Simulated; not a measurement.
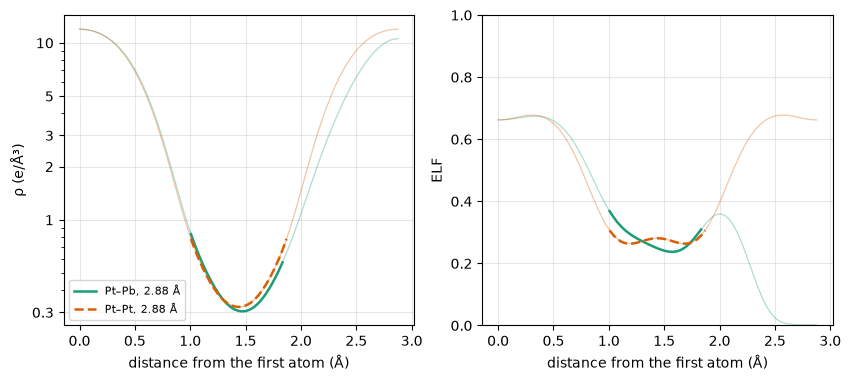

The picture shows: Pt3Pb. Valence electron density and electron localisation function along straight lines between neighbouring atoms. Thin, pale parts lie inside the atomic spheres.

Space group Pm-3m.

Method: DFT PBEsol, scalar-relativistic, plane waves, PAW.

The density is the valence pseudo-density of a PAW calculation; it isn't the true density close to the nuclei.

> Compare the contacts.

Pt–Pb (2.88 Å): the density is about 0.31 e/Å³ at the midpoint; the ELF is about 0.25 at the midpoint: no shared electron pair shows on this line.
Pt–Pt (2.88 Å): ρ at the midpoint is about 0.32 e/Å³; the ELF is about 0.30 at the midpoint: no localised pair shows between them.

Cost: the PBEsol cell relaxation behind this (4 atoms in its input) took 40 s of wall time on one thread of Arm Neoverse V1, with a peak memory of 0.42 GiB. The host was shared with other jobs. The program was a development build.
